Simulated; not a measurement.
**Aqueous NH4+ and F-, 4.6 mol of salt per kg of water at 300 K (84 atoms): cheaper and dearer calculations compared**

One fixed geometry of aqueous NH4+ and F-, 4.6 mol of salt per kg of water at 300 K (84 atoms) is solved on a ladder of settings. A setting counts as converged where the r.m.s. difference of forces stays under 1 % of the r.m.s. force.

Program: an electronic-structure code. Level of theory: Kohn-Sham DFT, PBE+D3(BJ), PAW (set soft_2), plane waves. Results are calculated unless marked as measured.

### Step 1. Set-up

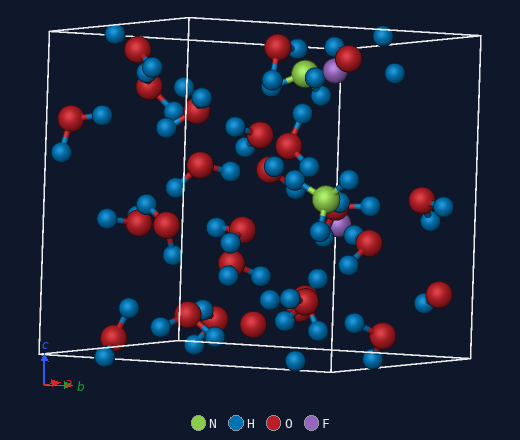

Start, viewed slightly off an axis; nitrogen green, hydrogen blue, oxygen red, fluorine purple. Bonds to atoms that aren't drawn are left out. Some periodic images of atoms are drawn too.

The cell holds 84 atoms: 2 N, 56 H, 24 O and 2 F. Its edges and angles: a = 9.206 Å, b = 9.206 Å, c = 9.206 Å, α = 90.0°, β = 90.0°, γ = 90.0°. 24 H2O, 2 NH4+, 2 F- placed at random, at 1.08 g/cm³; overlaps pushed apart, then 10 ps at 420 K with Joung-Cheatham ions (J. Phys. Chem. B 112, 9020 (2008)); MMFF94 bonds, angles, torsions, charges and radii (Halgren, J. Comput. Chem. 17, 490 (1996)) in harmonic and 12-6 forms; SPC/E water (Berendsen, Grigera and Straatsma, J. Phys. Chem. 91, 6269 (1987)). Snapshot after 20 ps at 300 K and fixed volume.

Limits known from the start: The network of contacts between molecules at the start is that of the classical potential that made the cell, and needn't be the one that DFT or experiment would give. The concentration wasn't checked against solubility and may exceed it. The density was typed from a rule of thumb and may lie off the real one at this temperature. The Brillouin zone is sampled at Γ only, in a cell whose shortest periodic width is 9 Å.

### Step 2. Plane-wave single point

The first run fixes the reference, at a cutoff of 420 eV.

Contents of input.yaml:

```yaml
crystal:
  lattice:
    - [9.20558, 0.0, 0.0]
    - [0.0, 9.20558, 0.0]
    - [0.0, 0.0, 9.20558]
  atoms:
    - { symbol: "N", position: [0.11952, 0.8227, 0.90911] }
    - { symbol: H, position: [0.07906, 0.72739, 0.86592] }
    - { symbol: H, position: [0.23165, 0.80399, 0.89108] }
    - { symbol: H, position: [0.07579, 0.89994, 0.84744] }
    - { symbol: H, position: [0.10008, 0.82991, 0.02163] }
    - { symbol: "N", position: [0.7894, 0.58867, 0.47887] }
    - { symbol: H, position: [0.71744, 0.6694, 0.47734] }
    - { symbol: H, position: [0.73782, 0.50443, 0.53593] }
    - { symbol: H, position: [0.81954, 0.5567, 0.37604] }
    - { symbol: H, position: [0.8853, 0.61973, 0.53652] }
    - { symbol: O, position: [0.2273, 0.48997, 0.12552] }
    - { symbol: H, position: [0.30034, 0.41277, 0.14806] }
    - { symbol: H, position: [0.15976, 0.45445, 0.04822] }
    - { symbol: O, position: [0.31331, 0.68237, 0.66945] }
    - { symbol: H, position: [0.39224, 0.71696, 0.60331] }
    - { symbol: H, position: [0.33364, 0.71595, 0.77074] }
    - { symbol: O, position: [0.12073, 0.2699, 0.41615] }
    - { symbol: H, position: [0.02427, 0.31005, 0.44588] }
    - { symbol: H, position: [0.1187, 0.16154, 0.42363] }
    - { symbol: O, position: [0.47708, 0.27743, 0.11728] }
    - { symbol: H, position: [0.49114, 0.17945, 0.07254] }
    - { symbol: H, position: [0.51776, 0.35354, 0.0513] }
    - { symbol: O, position: [0.03326, 0.63253, 0.31525] }
    - { symbol: H, position: [0.03009, 0.73572, 0.28147] }
    - { symbol: H, position: [0.11831, 0.58225, 0.2701] }
    - { symbol: O, position: [0.57063, 0.15059, 0.38395] }
    - { symbol: H, position: [0.49069, 0.11762, 0.4497] }
    - { symbol: H, position: [0.52793, 0.19652, 0.29525] }
    - { symbol: O, position: [0.78336, 0.53252, 0.15874] }
    - { symbol: H, position: [0.85107, 0.4476, 0.16104] }
    - { symbol: H, position: [0.69462, 0.50654, 0.10173] }
    - { symbol: O, position: [0.64718, 0.42437, 0.67482] }
    - { symbol: H, position: [0.68026, 0.32254, 0.69314] }
    - { symbol: H, position: [0.54382, 0.42342, 0.64141] }
    - { symbol: O, position: [0.53299, 0.74334, 0.4752] }
    - { symbol: H, position: [0.47378, 0.73409, 0.38459] }
    - { symbol: H, position: [0.57491, 0.84339, 0.481] }
    - { symbol: O, position: [0.82104, 0.29207, 0.36626] }
    - { symbol: H, position: [0.88733, 0.22002, 0.3192] }
    - { symbol: H, position: [0.72152, 0.24939, 0.375] }
    - { symbol: O, position: [0.33051, 0.95942, 0.38334] }
    - { symbol: H, position: [0.22592, 0.95604, 0.41249] }
    - { symbol: H, position: [0.35015, 0.88184, 0.30988] }
    - { symbol: O, position: [0.37859, 0.72333, 0.1963] }
    - { symbol: H, position: [0.40467, 0.75936, 0.0972] }
    - { symbol: H, position: [0.33609, 0.62366, 0.18857] }
    - { symbol: O, position: [0.55931, 0.51667, 0.95522] }
    - { symbol: H, position: [0.50404, 0.61013, 0.95855] }
    - { symbol: H, position: [0.58066, 0.49088, 0.85188] }
    - { symbol: O, position: [0.76715, 0.14803, 0.72996] }
    - { symbol: H, position: [0.86569, 0.11675, 0.7633] }
    - { symbol: H, position: [0.72062, 0.06745, 0.67389] }
    - { symbol: O, position: [0.75744, 0.93229, 0.4962] }
    - { symbol: H, position: [0.86042, 0.95774, 0.47281] }
    - { symbol: H, position: [0.69052, 0.99548, 0.43851] }
    - { symbol: O, position: [0.73212, 0.82527, 0.07169] }
    - { symbol: H, position: [0.74207, 0.72231, 0.10487] }
    - { symbol: H, position: [0.64735, 0.83356, 0.00428] }
    - { symbol: O, position: [0.28099, 0.21412, 0.82923] }
    - { symbol: H, position: [0.31092, 0.28636, 0.75382] }
    - { symbol: H, position: [0.3687, 0.16147, 0.86576] }
    - { symbol: O, position: [0.02082, 0.75866, 0.61292] }
    - { symbol: H, position: [0.12405, 0.72506, 0.6167] }
    - { symbol: H, position: [0.01523, 0.85243, 0.55835] }
    - { symbol: O, position: [0.51855, 0.05757, 0.92422] }
    - { symbol: H, position: [0.47138, 0.96187, 0.90376] }
    - { symbol: H, position: [0.6099, 0.06608, 0.86606] }
    - { symbol: O, position: [0.99778, 0.88687, 0.19139] }
    - { symbol: H, position: [0.01552, 0.93794, 0.28561] }
    - { symbol: H, position: [0.89143, 0.88757, 0.16928] }
    - { symbol: O, position: [0.04386, 0.06304, 0.73137] }
    - { symbol: H, position: [0.02625, 0.04184, 0.62629] }
    - { symbol: H, position: [0.13045, 0.12789, 0.74121] }
    - { symbol: O, position: [0.3427, 0.36752, 0.59186] }
    - { symbol: H, position: [0.27692, 0.31778, 0.52115] }
    - { symbol: H, position: [0.3361, 0.47506, 0.57798] }
    - { symbol: O, position: [0.99568, 0.25593, 0.06392] }
    - { symbol: H, position: [0.0605, 0.19601, 0.00061] }
    - { symbol: H, position: [0.04744, 0.2799, 0.15636] }
    - { symbol: O, position: [0.99339, 0.55385, 0.90373] }
    - { symbol: H, position: [0.01292, 0.46055, 0.85163] }
    - { symbol: H, position: [0.89269, 0.55219, 0.94445] }
    - { symbol: F, position: [0.03697, 0.99356, 0.45597] }
    - { symbol: F, position: [0.42128, 0.78143, 0.90344] }
kpoints:
  mp_grid: { grid: [1, 1, 1] }
hamiltonian:
  xc: pbe
  dispersion: d3bj
scf:
  occupations: { method: gaussian, width: 0.025 }
output:
  forces: true
  stress: true
  populations: intrinsic
  dos:
    method: { smearing: { sigma: 0.1 } }
    de: 0.1
    projected: { site_lists: { F: [F], H: [H], "N": ["N"], O: [O] } }
  eigenvalues: true
  write_density: true
  write_potential: true
  volumetric_format: npy
```

On the command line:

```console
> dft run input.yaml --threads 4 --pin off --max-ram 8192MiB --backend cpu --events-out ev --progress --plain --runs-dir out
```

Numbers of over 12 decimals in the logs are rounded to 6 here.

What it wrote:

```text
Engine: dft, aarch64-unknown-linux-gnu
Pseudopotentials: kind: paw
Pseudopotential: N, paw, valence charge 5, recommended cutoff 420 eV (normal), N.paw
Pseudopotential: H, paw, valence charge 1, recommended cutoff 420 eV (normal), H.paw
Pseudopotential: O, paw, valence charge 6, recommended cutoff 420 eV (normal), O.paw
Pseudopotential: F, paw, valence charge 7, recommended cutoff 420 eV (normal), F.paw
[... 5 lines on functional and potentials left out ...]
Crystal: 84 atoms, lattice volume = 780.106 Å³
Basis set: ecut = 420 eV, 15275 PW (Γ), exchange–correlation on 128×128×128 points (8 copies of the dense FFT grid, shifted against one another)
Bands: 196, of which v1, the nominal top of the filled ones, is band 112 counted from 1 (111 counted from 0)
Symmetry: 1 space group operations
Space group: P1 (ITA 1), of the structure as read, at distance tolerance 9.2e-5 Å
k-points: 1
[... 9 lines on functional and potentials left out ...]
Initial density: superposition of atomic densities (neutral atoms: chi_scale 0, normalization atom), corrected by the library's trained network
Initial wavefunctions: pseudopotential atomic-orbital guess
Functional: x = pbe(κ = 0.804, μ = 0.219515), c = pbe(β = 0.066725)
SCF iter   1: F=—  HF=-16908.827308 eV  |F-HF|=—  |Δ(HF+E_count)|=         —  Δρ=3.21e-3  dr2=9.16e-2  ethr=1.77e-3  ⟨swp⟩=6.0  Hψ=887  notcnv=0  defer=38
preconditioner: auto → Resta (q_TF=auto, 2.216 Å⁻¹)  ε∞=2.2  [insulator: Δε(μ)=3.739 eV  Ē_g=17.996 eV  σ=0.025 eV  W_gap=1.00  n_scr=146 (ndim 8)  ℏωp=19.9 eV  f_vac=0.252  D(μ)=0.00/eV (n_scr^D=0)  ε∞_Penn≈2.2]
SCF iter   2: F=—  HF=-16908.789731 eV  |F-HF|=—  |Δ(HF+E_count)|=   3.76e-2  Δρ=1.60e-3  dr2=1.76e-2  ethr=4.09e-5  ⟨swp⟩=3.0  Hψ=345  notcnv=0  defer=77
SCF iter   3: F=—  HF=-16908.775679 eV  |F-HF|=—  |Δ(HF+E_count)|=   1.41e-2  Δρ=6.66e-4  dr2=4.83e-3  ethr=7.86e-6  ⟨swp⟩=2.0  Hψ=238  notcnv=0  defer=77
SCF iter   4: F=—  HF=-16908.773809 eV  |F-HF|=—  |Δ(HF+E_count)|=   1.87e-3  Δρ=2.85e-4  dr2=5.33e-4  ethr=2.16e-6  ⟨swp⟩=3.0  Hψ=239  notcnv=0  defer=77
SCF iter   5: F=—  HF=-16908.773787 eV  |F-HF|=—  |Δ(HF+E_count)|=   2.22e-5  Δρ=1.16e-4  dr2=8.36e-5  ethr=2.38e-7  ⟨swp⟩=3.0  Hψ=236  notcnv=0  defer=77
SCF iter   6: F=—  HF=-16908.774856 eV  |F-HF|=—  |Δ(HF+E_count)|=   1.07e-3  Δρ=4.29e-5  dr2=1.10e-5  ethr=3.73e-8  ⟨swp⟩=3.0  Hψ=236  notcnv=0  defer=77
SCF iter   7: F=—  HF=-16908.774855 eV  |F-HF|=—  |Δ(HF+E_count)|=   1.14e-6  Δρ=1.16e-5  dr2=8.24e-7  ethr=4.89e-9  ⟨swp⟩=3.0  Hψ=231  notcnv=0  defer=77
SCF iter   8: F=—  HF=-16908.774855 eV  |F-HF|=—  |Δ(HF+E_count)|=   2.88e-7  Δρ=5.17e-6  dr2=1.58e-7  ethr=3.68e-10  ⟨swp⟩=3.0  Hψ=232  notcnv=0  defer=77
SCF iter   9: F=-16908.774855 eV  HF=-16908.774855 eV  |F-HF|=1.04e-8  |Δ(HF+E_count)|=   1.97e-8  Δρ=2.12e-6  dr2=2.47e-8  ethr=4.46e-11  ⟨swp⟩=17.0  Hψ=1608  notcnv=0
SCF 1 converged in 9 iterations: F = -16908.774855 eV  dr2 = 2.47e-8
  greatest PAW one-centre occupation: 0.929 electrons in one spin orbital (limit 2), on the F atom at site 82 (counted from 0), in its partial waves of l = 0
WARN: The input density's exchange-correlation potential varies sharply where the density is thin. Do not read a vacuum level from v_tot or v_xc, or from such a field of the output density. On a cell that repeats whose density bears no net charge and no dipole along the vacuum's axis use v_es (v_loc + v_h of the components); [...]
SCF converged after 9 iterations
Free energy (F): -16908.774855 eV
Harris-Foulkes:  -16908.774855 eV  (|F-HF|=1.04e-8)
Internal energy: -16908.774855 eV  (E = F + TS)
E sigma→0 (E₀):  -16908.774855 eV
Fermi energy:    0.510242 eV
--- Per-component energies (eV) ---
  E_band       = -2086.397789
  E_kinetic    = 5638.829263
  E_local      = -17436.937634  (includes V_loc(G=0)·N_el)
  E_nonlocal   = 1487.260789
  E_hartree    = 6270.040280
  E_xc         = -2530.498069
  E_vxc        = -3234.630048  (∫ρ·V_xc dr)
  E_paw        = -4493.663789  (= ΣΔE_a)
  E_vpaw       = -1080.999761  (= ΣTr[D̂ρ^β])
  E_aug_tail   = -0.000675  (compensation charges beyond the density's cutoff)
  E_ewald      = -5840.695837
  E_disp       = -3.109183  (pairwise vdW)
  E_smearing   = -0.000000  (= −TS)
  E_closure    = 0.000000  (closes the sum)
  Σ components = -16908.774855   (vs F -16908.774855, Δ=0.00e0)
--- Forces (eV/Å), atoms counted from 1 ---
  atom   1  N      1.61817282    -2.21030670     1.09922666
  atom   2  H     -0.78503562    -0.31509217     0.51266960
  atom   3  H     -0.52032870     1.09016650     0.50188442
  atom   4  H     -0.31043172     1.78297094    -0.88452015
  atom   5  H     -0.26078286     0.19454368    -0.68220466
  atom   6  N      1.88075932    -1.45726457     1.01462948
  atom   7  H     -0.89761903     1.24704251    -0.24687520
  atom   8  H      0.32149998     0.23340152    -0.16129875
  atom   9  H     -0.07285365     0.17062306    -0.03999250
  atom  10  H     -0.75160558     0.21143610    -0.62612592
  atom  11  O      0.28569440    -1.05589085    -0.01718760
  atom  12  H     -0.73770055     0.05425544    -0.66649194
  atom  13  H      0.69313253     0.37077368     0.70962291
  atom  14  O     -0.36824451    -0.40282038    -0.44584076
[...]
atom  83  F     -0.02485688     0.27604632    -0.32640373
  atom  84  F      0.04229702     0.24334305     0.67518765
  max |Σ_I F_I| component: 4.77e-5 eV/Å
--- Stress (GPa, compression-positive) ---
       -2.379892       0.780379      -0.137897
        0.780379      -0.873422      -0.498172
       -0.137897      -0.498172      -1.698816
  P = ⅓ Tr σ = -1.6507 GPa (-16.507 kbar)
--- Band table (eV) ---
  k-point 0: bands = ["-23.5441", "-22.8893", "-21.1883", "-21.0638", [... 180 levels ...], "11.0429", "11.1990", "11.2320", "11.3333", "11.3965", "11.4579", "11.5137", "11.6055", "11.6637", "11.7453", "11.7825", "11.8561"]
--- intrinsic populations: 84 sites ---
  site symbol       q [e]
     0      N      5.6187
     1      H      0.6550
     2      H      0.6844
[...]
83      F      7.6111
  spilling = 0.000000 (of n_electrons = 224.000000)
```

Run time: 5.9 s. Hardware: 4 threads of Arm Neoverse V2, shared host; peak memory 0.8 GiB; 20 s of CPU time.

The program notes that the exchange-correlation potential is rough where the density is thin.

Read from the output:

| Property | Result |
| --- | --- |
| free energy | -16908.7749 eV |
| free energy per atom | -201.2949 eV/atom |
| SCF cycles | 9 |
| pressure | -1.651 GPa |
| r.m.s. force component | 0.598 eV/Å |
| longest force | 2.952 eV/Å |
| Fermi energy | 0.5102 eV |
| gap (highest filled to lowest empty level) | 3.581 eV |

The r.m.s. force component of 0.60 eV/Å and the pressure of -1.7 GPa set the scale for the differences below.

### Step 3. Support functions high

With localised support functions most steps grow linearly with size, though the diagonalisation grows faster unless the density matrix is cut; this run measures error and cost at this size.

This step: Kohn-Sham DFT, PBE+D3(BJ), PAW (set soft_2), localised support functions (high).

input.yaml, the sections that differ from step 2:

```yaml
scf:
  occupations: { method: gaussian, width: 0.025 }
  eigensolver: { kind: { support_functions: { accuracy: high } } }
  max_iter: 150
output:
  forces: true
  stress: true
  populations: true
  dos:
    method: { smearing: { sigma: 0.08 } }
    de: 0.1
    projected: { site_lists: { F: [F], H: [H], "N": ["N"], O: [O] } }
  eigenvalues: true
# crystal, kpoints, hamiltonian: as in step 2
```

What it wrote:

```text
Warning: scf.eigensolver.kind.support_functions: disabling space-group detection — the functions' gradient is summed over unrotated k-points, so no spatial operation reduces the k-mesh or symmetrises the density; time reversal is kept, so that k and −k are solved as one point where they differ and the mesh holds both, and exact exchange and, on two spinor components, a DFT+U term hold to it where the run has them: [...]
Warning: basis.ecutwfc = 795 eV, auto-derived: no grid that the accuracy of the support functions lays serves the files at the lower one that their records recommend; a deck with other species or settings can derive another value
settings of this run that can trade accuracy for cost: scf.eigensolver.kind.support_functions [...]
Engine: dft, aarch64-unknown-linux-gnu
Pseudopotentials: kind: paw
Pseudopotential: N, paw, valence charge 5, recommended cutoff 420 eV (normal), N.paw
Pseudopotential: H, paw, valence charge 1, recommended cutoff 420 eV (normal), H.paw
Pseudopotential: O, paw, valence charge 6, recommended cutoff 420 eV (normal), O.paw
Pseudopotential: F, paw, valence charge 7, recommended cutoff 420 eV (normal), F.paw
[... 5 lines on functional and potentials left out ...]
Error: memory limit exceeded: the `scf loop` phase needs 8.47 GiB against the run's memory maximum of 8.00 GiB; largest carriers: support functions 5.79 GiB, kept support functions 0.94 GiB, density mixer 0.51 GiB, unmodelled-tail allowance 0.36 GiB, ion tables 0.33 GiB; [...]
with nothing else changed it takes a maximum of at least 8.47 GiB, with nothing to spare, and 9.32 GiB leaves up to a tenth: --max-ram 9.32GiB where that set the maximum, else more of the term that did, and with no share typed, where 9.32 GiB is over 0.88 of the host's memory or its container's limit, [...]
```

It took 5.6 s on 4 threads; peak memory 0.56 GiB.

The run ended with an error.

The program's message: “Error: memory limit exceeded: the `scf loop` phase needs 8.47 GiB against the run's memory maximum of 8.00 GiB; largest carriers: support functions 5.79 GiB, kept support functions 0.94 GiB, density m …”

The refusal is over memory: the job needs 8.47 GiB where 8.00 GiB were allowed.

### Step 4. Dispersion off

The dispersion term is taken out, to show its share in the forces. Such a term doesn't depend on the density, so the levels stay.

This step: Kohn-Sham DFT, PBE, PAW (set soft_2), plane waves.

input.yaml, the sections that differ from step 3:

```yaml
hamiltonian:
  xc: pbe
scf:
  occupations: { method: gaussian, width: 0.025 }
output:
  forces: true
  stress: true
  populations: intrinsic
  dos:
    method: { smearing: { sigma: 0.15 } }
    de: 0.1
    projected: { site_lists: { F: [F], H: [H], "N": ["N"], O: [O] } }
  eigenvalues: true
# crystal, kpoints: as in step 3
```

What it wrote:

```text
[...]
Crystal: 84 atoms, lattice volume = 780.106 Å³
Basis set: ecut = 420 eV, 15275 PW (Γ), exchange–correlation on 128×128×128 points (8 copies of the dense FFT grid, shifted against one another)
Bands: 196, of which v1, the nominal top of the filled ones, is band 112 counted from 1 (111 counted from 0)
Symmetry: 1 space group operations
[...]
k-points: 1
[...]
SCF iter   1: F=—  HF=-16905.718126 eV  |F-HF|=—  |Δ(HF+E_count)|=         —  Δρ=3.21e-3  dr2=9.16e-2  ethr=1.77e-3  ⟨swp⟩=6.0  Hψ=887  notcnv=0  defer=38
[...]
SCF iter   8: F=—  HF=-16905.665672 eV  |F-HF|=—  |Δ(HF+E_count)|=   2.88e-7  Δρ=5.17e-6  dr2=1.58e-7  ethr=3.68e-10  ⟨swp⟩=3.0  Hψ=232  notcnv=0  defer=77
SCF iter   9: F=-16905.665672 eV  HF=-16905.665672 eV  |F-HF|=1.04e-8  |Δ(HF+E_count)|=   1.98e-8  Δρ=2.11e-6  dr2=2.47e-8  ethr=4.46e-11  ⟨swp⟩=12.0  Hψ=1150  notcnv=0
SCF 1 converged in 9 iterations: F = -16905.665672 eV  dr2 = 2.47e-8
[...]
SCF converged after 9 iterations
Free energy (F): -16905.665672 eV
[...]
Internal energy: -16905.665672 eV  (E = F + TS)
E sigma→0 (E₀):  -16905.665672 eV
Fermi energy:    0.510242 eV
[...]
Σ components = -16905.665672   (vs F -16905.665672, Δ=0.00e0)
--- Forces (eV/Å), atoms counted from 1 ---
  atom   1  N      1.61582924    -2.20816378     1.09824773
  atom   2  H     -0.78720687    -0.31514855     0.51155112
  atom   3  H     -0.52051904     1.09131540     0.50143238
  atom   4  H     -0.31138849     1.78338667    -0.88249313
[...]
atom  84  F      0.04432740     0.24546361     0.67117740
  max |Σ_I F_I| component: 5.00e-5 eV/Å
--- Stress (GPa, compression-positive) ---
       -1.703219       0.779186      -0.140919
        0.779186      -0.188772      -0.503692
       -0.140919      -0.503692      -1.024159
  P = ⅓ Tr σ = -0.9721 GPa (-9.721 kbar)
--- Band table (eV) ---
[...]
--- intrinsic populations: 84 sites ---
  site symbol       q [e]
     0      N      5.6187
     1      H      0.6550
     2      H      0.6844
[...]
83      F      7.6111
  spilling = -0.000000 (of n_electrons = 224.000000)
```

Run time: 5 s. Hardware: 4 threads; peak memory 0.8 GiB; 18 s of CPU time.

Forces differ from the reference by 2.6 meV/Å r.m.s., 0.43 % of their size; the pressure by +0.68 GPa.

(Part 1 of 3 ends here.)

[Logs are printed without paths, hosts, clocks, repeated set-up lines and the standing remarks that a program may print on its own settings, such as how far it seeks lower states.]

[Hosts, paths, dates, database ids (printed as entryN), source tags and the programs' standing remarks are cut or masked in the printed files.]

[The MMFF94 radii named for the starting cell were scaled by 0.96; in molecules described by MMFF94, hydrogen bound to N, O or S took a small fixed 12-6 site in their place.]
